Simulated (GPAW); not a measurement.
# Near-edge structure at the B K edge of B on a As site (antisite) in BAs, part 3 of 3

Aim: near-edge spectra at the defect, next to it and farther off in B on a As site (antisite) in BAs.

GPAW 26.7.0; X-ray absorption from dipole matrix elements to empty bands, plane-wave PAW PBE.

So far. Step 6 (Spectrum with XCH, B atom 14): Main maxima below 24 eV (height): 2.5 eV (2.29), 4.2 eV (2.67), 9.3 eV (1.41), 15.0 eV (0.85) and 22.8 eV (0.64).  Step 6 (Spectrum with XCH, B atom 14): The total-energy difference is 193.03 eV. With the free-atom term of -5.59 eV for this edge, the photon energy is 187.44 eV.

### 7. Spectrum with XCH, B atom 9

The holes are 6.8 Å apart. The excited electron is kept in the cell, where it fills the lowest empty states and screens the hole. After the field has converged, empty bands are computed with the density fixed and the dipole matrix elements are summed.

The absorber has 4 As at 2.07 Å (tetrahedral; 4.0 Å from the defect atom).

File xas.py:

```python
import numpy as np
from ase import Atoms
from ase.parallel import parprint, paropen
from gpaw import GPAW, PW, FermiDirac, Mixer, MixerDif, setup_paths
from gpaw.test import gen
setup_paths.insert(0, '.')
gen('B', name='fch1s', xcname='PBE', corehole=(1, 0, 1), write_xml=True)
from gpaw.mpi import world
world.barrier()

atoms = Atoms('BAs7B8',
    cell=[[0, 4.777, 4.777],
     [4.777, 0, 4.777],
     [4.777, 4.777, 0]],
    scaled_positions=[[0.3749997, 0.3749997, 0.3749997],
     [0.3758533, 0.3758533, 0.8741466],
     [0.3758533, 0.8741466, 0.3758533],
     [0.8741466, 0.3758533, 0.3758533],
     [0.3758533, 0.8741467, 0.8741467],
     [0.8741467, 0.3758533, 0.8741467],
     [0.8741467, 0.8741467, 0.3758533],
     [0.875, 0.875, 0.875],
     [0.0005433, 0.0005433, 0.0005433],
     [0.0005432, 0.0005432, 0.4983705],
     [0.0005432, 0.4983705, 0.0005432],
     [0.4983705, 0.0005432, 0.0005432],
     [0.0370543, 0.4876485, 0.4876485],
     [0.4876485, 0.0370543, 0.4876485],
     [0.4876485, 0.4876485, 0.0370543],
     [0.4876483, 0.4876483, 0.4876483]],
    pbc=True)
atoms.calc = calc = GPAW(legacy_gpaw=True, mode=PW(400), xc='PBE', setups={8: 'fch1s'},
    kpts={'size': (4, 4, 4), 'gamma': True}, occupations=FermiDirac(0.1),
    charge=-1, mixer=Mixer(0.1, 5, 50), maxiter=150,
    convergence={'density': 0.0001}, txt='scf.txt')
energy = atoms.get_potential_energy() + calc.get_reference_energy()
ef = calc.get_fermi_level()
out = dict(energy=energy, fermi=ef, forces=atoms.get_forces().tolist())
parprint(f'all-electron energy {energy:.4f} eV, Fermi level {ef:.4f} eV')
ev = np.array([[calc.get_eigenvalues(k, s) for k in range(len(calc.get_ibz_k_points()))] for s in range(calc.get_number_of_spins())])
out['homo'], out['lumo'], out['counts'] = ev[ev < ef].max(), ev[ev > ef].min(), sorted(set((ev < ef).sum((0, 2)).tolist()))
out['filled'] = (ev[:, 0] < ef).sum(1).tolist()

from ase.units import Ha
from gpaw.xas import dipole_matrix_elements
nb = int(calc.get_number_of_electrons() / 2) + 104
top, nb = nb, nb + 8 + nb // 12
nscf = calc.fixed_density(kpts={'size': (5, 5, 5), 'gamma': True}, nbands=nb,
    convergence={'bands': top, 'eigenstates': 1e-5}, maxiter=60, txt='nscf.txt')
cell = atoms.cell.array
ops = [cell.T @ U.T @ np.linalg.inv(cell.T) for U in nscf.wfs.kd.symmetry.op_scc]
E = np.arange(-6, 28, 0.1)
fwhm = np.interp(E, [4, 25], [0.9, 3.5])
Y, X, zero, highest = 0, 0, 1e9, 1e9
for spin in range(nscf.get_number_of_spins()):
    wfs = nscf.wfs
    A = dipole_matrix_elements(wfs.setups[8])
    eps = np.zeros((wfs.kd.nibzkpts, nb))
    d = np.zeros((3, A.shape[1], wfs.kd.nibzkpts, nb), complex)
    for kpt in wfs.kpt_u:
        if kpt.s == spin and 8 in kpt.P_ani:
            eps[kpt.k] = kpt.eps_n * Ha
            d[:, :, kpt.k] = (kpt.weight * wfs.nspins / 2) ** 0.5 * np.inner(A, kpt.P_ani[8])
    world.sum(eps)
    world.sum(d)
    T = np.einsum('amkn,bmkn->abkn', d, d.conj()).real
    T = sum(np.einsum('ai,ijkn,bj->abkn', R, T, R) for R in ops) / len(ops)
    empty = eps > ef
    zero, highest = min(zero, eps[empty].min()), min(highest, eps[:, top - 1].min())
    lines = [(eps, T, empty)] if spin == 0 else lines + [(eps, T, empty)]
for eps, T, empty in lines:
    f = np.einsum('aakn->akn', T).reshape(3, -1)
    x = eps.ravel() - zero
    w = np.interp(x, E, fwhm) / 2.35482
    g = np.exp(-0.5 * ((E[:, None] - x) / w) ** 2) / (w * (2 * np.pi) ** 0.5)
    Y = Y + (f * empty.ravel()) @ g.T
    X = X + (f * ~empty.ravel()) @ g.T
out.update(E=E.round(2).tolist(), xas=Y.tolist(), xes=X.tolist(), zero=zero, valid=highest - zero, nk=len(eps), nb=nb)
for i in range(0, len(E), 10):
    parprint(f'{E[i]:7.2f}', *(f'{v:10.3e}' for v in Y[:, i]))
import json
with paropen('out.json', 'w') as f:
    json.dump(out, f)
```

Command:

```bash
OMP_NUM_THREADS=1 mpirun -n 4 gpaw python xas.py
```

Numbers of over 12 decimals in the logs are rounded to 6 here.

The log of the run:

```text
Input parameters:
  charge: -1
  convergence: {density: 0.0001}
  kpts: {gamma: True,
         size: (4, 4, 4)}
  maxiter: 150
  mixer: {backend: pulay,
          beta: 0.1,
          method: separate,
          nmaxold: 5,
          weight: 50}
  mode: {ecut: 400.0,
         name: pw}
  occupations: {fixmagmom: False,
                name: fermi-dirac,
                width: 0.1}
  setups: {8: fch1s}
  xc: PBE

[...]
*p    :     0.350422
*d    :     0.000000
--------------------------------

Diagonalizing with gridspacing h=0.050

state   all-electron     PAW
-------------------------------
2s:      -0.872538    -0.873275
2p:      -0.649578    -0.650581
*d:                   -0.077574
*f:                   -0.014711
-------------------------------
all-electron energy -436443.4360 eV, Fermi level 7.1129 eV
[...]
26.00  3.062e-04  3.062e-04  3.062e-04
  27.00  3.091e-04  3.091e-04  3.091e-04
[key lines of the parts left out:]
Converged after 19 iterations.
Dipole moment: (23.890529, 23.890529, 23.890529) |e|*Ang
Free energy:   -104.318395
Fermi level: 7.11292
```

Wall time 94 s (4 MPI ranks of Arm Neoverse V1, shared host); peak memory 0.36 GiB.

The B K spectrum, B atom 9, excited-electron core hole (neutral cell) (energy from the lowest empty level; intensity scaled to a mean of 1 over the first 20 eV):

| E (eV) | intensity |
| --- | --- |
| -2.0 | 0.00 |
| -0.5 | 0.01 |
| 1.0 | 0.79 |
| 2.5 | 1.19 |
| 4.0 | 2.55 |
| 5.5 | 1.52 |
| 7.0 | 1.01 |
| 8.5 | 1.26 |
| 10.0 | 0.86 |
| 11.5 | 0.86 |
| 13.0 | 0.60 |
| 14.5 | 0.68 |
| 16.0 | 0.68 |
| 17.5 | 0.37 |
| 19.0 | 0.37 |
| 20.5 | 0.50 |
| 22.0 | 0.66 |
| 23.5 | 0.69 |

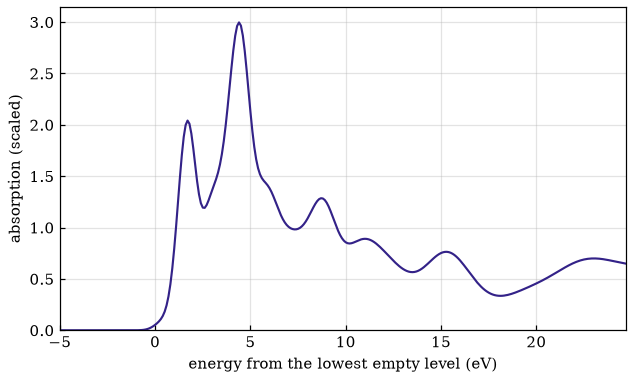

The B K edge, B atom 9, excited-electron core hole (neutral cell): main maxima at 1.7, 4.4 and 8.7 eV.

Main maxima below 24 eV (height): 1.7 eV (2.04), 4.4 eV (3.00), 8.7 eV (1.29) and 15.3 eV (0.76). 

The total-energy difference is 193.30 eV. With the free-atom term of -5.59 eV for this edge, the photon energy is 187.71 eV.

### 8. Site by site

| atom | surroundings | onset shift (eV) | energy of the highest intensity below 16 eV |
| --- | --- | --- | --- |
| 1 | 4 B at 1.86 Å (tetrahedral; the defect atom itself) | +0.00 | 9.5 |
| 14 | 1 B at 1.86 Å and 3 As at 2.14 Å (distorted tetrahedral; 1.9 Å from the defect atom) | +1.23 | 4.2 |
| 9 | 4 As at 2.07 Å (tetrahedral; 4.0 Å from the defect atom) | +1.51 | 4.4 |

On one energy scale, from the first site's zero:

| E (eV) | atom 1 | atom 14 | atom 9 |
| --- | --- | --- | --- |
| -2.0 | 0.00 | 0.00 | 0.00 |
| -1.0 | 0.00 | 0.00 | 0.00 |
| 0.0 | 0.19 | 0.00 | 0.00 |
| 1.0 | 0.07 | 0.07 | 0.01 |
| 2.0 | 0.02 | 0.12 | 0.18 |
| 3.0 | 0.34 | 1.15 | 1.86 |
| 4.0 | 0.94 | 2.20 | 1.20 |
| 5.0 | 1.75 | 2.38 | 1.70 |
| 6.0 | 1.75 | 2.03 | 2.97 |
| 7.0 | 0.96 | 1.04 | 1.53 |
| 8.0 | 0.96 | 0.85 | 1.17 |
| 9.0 | 2.16 | 0.70 | 0.99 |
| 10.0 | 2.31 | 1.25 | 1.25 |
| 11.0 | 1.42 | 1.32 | 1.02 |
| 12.0 | 1.14 | 0.99 | 0.86 |
| 13.0 | 1.27 | 0.90 | 0.86 |
| 14.0 | 1.40 | 0.84 | 0.68 |
| 15.0 | 1.32 | 0.79 | 0.57 |
| 16.0 | 0.89 | 0.84 | 0.68 |
| 17.0 | 0.47 | 0.76 | 0.76 |
| 18.0 | 0.26 | 0.53 | 0.56 |
| 19.0 | 0.23 | 0.39 | 0.37 |
| 20.0 | 0.30 | 0.40 | 0.34 |
| 21.0 | 0.41 | 0.47 | 0.41 |
| 22.0 | 0.52 | 0.55 | 0.50 |
| 23.0 | 0.59 | 0.62 | 0.61 |
| 24.0 | 0.62 | 0.64 | 0.69 |
| 25.0 | 0.63 | 0.62 | 0.69 |

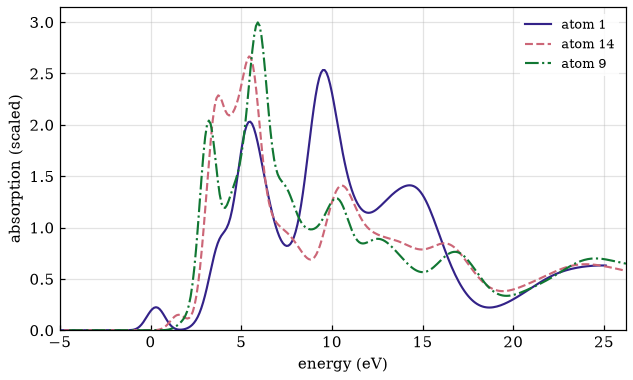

The sites' spectra.

### 9. Summary of results

| Quantity | Value |
| --- | --- |
| absorber and edge | B K, atom 1 of the ground-state input (counted from 1) |
| surroundings | 4 B at 1.86 Å (tetrahedral; the defect atom itself) |
| highest intensity below 16 eV | 9.5 eV above the zero, height 2.53 |
| photon energy of the zero, with the added terms | 186.2 eV (raw 191.8 eV; uncertain by a few eV) |

In words: The B K edge of atom 1, with 4 B at 1.86 Å (tetrahedral; the defect atom itself), has its highest intensity of the first 16 eV at 9.5 eV above the zero, near 196 eV in photon energy (uncertain by a few eV), 2.5 times the mean level of the first 20 eV (Gaussian full width 0.9 eV up to 4 eV, rising linearly to 3.5 eV at 25 eV). The B K spectra of the 3 sites differ in shape by up to 51 % r.m.s. after the best shift, and their zeros spread over 1.51 eV. The cell shows no gap over 0.35 eV; the host's own band filling, the defect's levels or the functional may be the cause. The first peak sits at the Fermi energy, where the partly filled level is cut, so its height is uncertain. In so small a cell the defects form an ordered array, and no site is far from one. The mesh is coarse (0.23 Å⁻¹ between points), so small maxima may be mesh ripples.

[Banner, clock and machine lines of the logs are left out without a mark of their own.]

[Logs are printed without paths, hosts, clocks, repeated set-up lines and the standing remarks that a program may print on its own settings, such as how far it seeks lower states.]

[Hosts, paths, dates, database ids (printed as entryN), source tags and the programs' standing remarks are cut or masked in the printed files.]

[Lists of maxima count a maximum above −3 eV only where it reaches 4 % of the highest in the window and stands out from its surroundings by 2 % of it (1.5 % where it reaches 55 %); shoulders and weaker maxima are passed over, and of the rest the first, up to two pre-edge ones and the few strongest are named.]
